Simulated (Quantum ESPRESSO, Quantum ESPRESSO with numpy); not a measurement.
## Be2C: pressure against V/V0, fitted and tested on a withheld row

The database entry behind the starting cell differs from later determinations by our own check (0.1 to 0.3 % short, probably kX units), so it need not match the best structure at ambient conditions.

System: Be2C, 2 Be and 1 C in the cell, space group Fm-3m. Cell as run: a = 3.063, b = 3.063, c = 3.063 Å, angles 60.0, 60.0, 60.0°, 3 atoms. From the study “Be2C: band edges against volume”.

Method: DFT PBE, scalar-relativistic, plane waves, GBRV ultrasoft pseudopotentials (Quantum ESPRESSO 7.5). Settings shared by all rows: cutoff 45 Ry, 8×8×8 k-mesh. A parabola through the 5 volumes nearest rest with the conduction minimum at X gives dE_g/dlnV = -0.44 eV at V/V0 = 1, and the pressures give a bulk modulus of 202 GPa there, so the gap moves by 2 meV/GPa. Semilocal functionals usually give gaps that are too small, and light masses that are too light along with them. Without spin–orbit coupling the valence top is threefold; the coupling would split off one band and change the heavy-hole masses.

Symmetry fixes shape and sites; hole masses are thermal values and scatter by a few per cent.

Results; the value marked ? is withheld:

| V/V0 | pressure (GPa) |
| --- | --- |
| 0.88 | 32.32 |
| 0.91 | 22.49 |
| 0.94 | 13.94 |
| 0.96 | 8.86 |
| 0.98 | 4.23 |
| 1 | 0.00 |
| 1.02 | -3.86 |
| 1.04 | -7.40 |
| 1.06 | ? |

Q: What pressure should the row at V/V0 = 1.06 hold? Fit a suitable law to the other rows.

**Law.** The bulk modulus is B = −dP/d ln V, and it changes with volume, so the pressure is fitted as a parabola in u = ln(V/0.98). In symbols, P = c0 + c1 u + c2 u², with pressure in GPa.

**Fit.** Least squares on 8 rows gives c0 = 4.1983, c1 = -218.013 and c2 = 398.469.

| V/V0 | u | computed | fit | computed − fit |
| --- | --- | --- | --- | --- |
| 0.88 | -0.10763 | 32.32 | 32.279 | 0.041 |
| 0.91 | -0.074108 | 22.49 | 22.543 | -0.053 |
| 0.94 | -0.041673 | 13.94 | 13.975 | -0.035 |
| 0.96 | -0.020619 | 8.86 | 8.863 | -0.003 |
| 0.98 | 0 | 4.23 | 4.198 | 0.032 |
| 1 | 0.020203 | 0.00 | -0.044 | 0.044 |
| 1.02 | 0.040005 | -3.86 | -3.886 | 0.026 |
| 1.04 | 0.059423 | -7.40 | -7.350 | -0.050 |

At V = 0.98, where u = 0, the slope gives B = −dP/d ln V = 218 GPa. The fit crosses zero pressure at u = 0.02, V = 0.9998.

**Prediction.** At V/V0 = 1.06, u = 0.078472, so the law predicts -10.456 GPa. The computed value is -10.62 GPa, 0.164 below the prediction (1.6 % of it). The row lies beyond the fitted rows, so this is an extrapolation. The miss is 4.3 times the rms residual of the fit, 0.038.

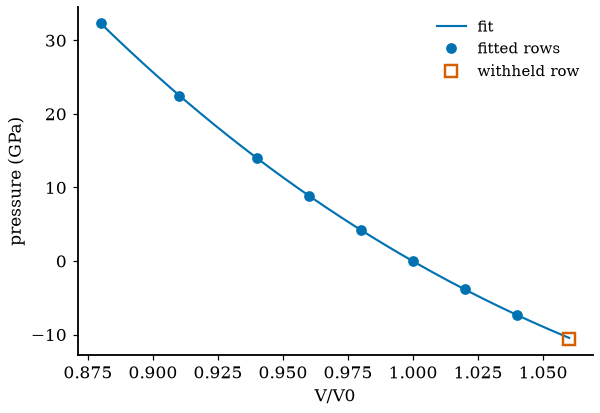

The rows, the fitted law and the withheld row.

Wall times in the study that this comes from, which may hold more runs than are used here (Quantum ESPRESSO's pw.x, PBE, Be2C, 3 atoms, cutoff 45 Ry), all on 4 MPI ranks of Arm Neoverse V1, shared host:

| run | k-mesh | dense mesh | runs | wall time |
| --- | --- | --- | --- | --- |
| SCF | 8×8×8 | – | 11 | 1.8 to 2.2 s each |
| cell relaxation | 8×8×8 | – | 1 | 5 s |
| states at fixed density | 16×16×16 | 16×16×16 | 9 | 3.2 to 3.4 s each |
| bands at fixed density | – | – | 18 | 1.6 to 2.6 s each |

Each time is that of one step. Some steps read the files of earlier runs, which need not all be listed here.

[Hosts, paths, dates, database ids (printed as entryN), source tags and the programs' standing remarks are cut or masked in the printed files.]
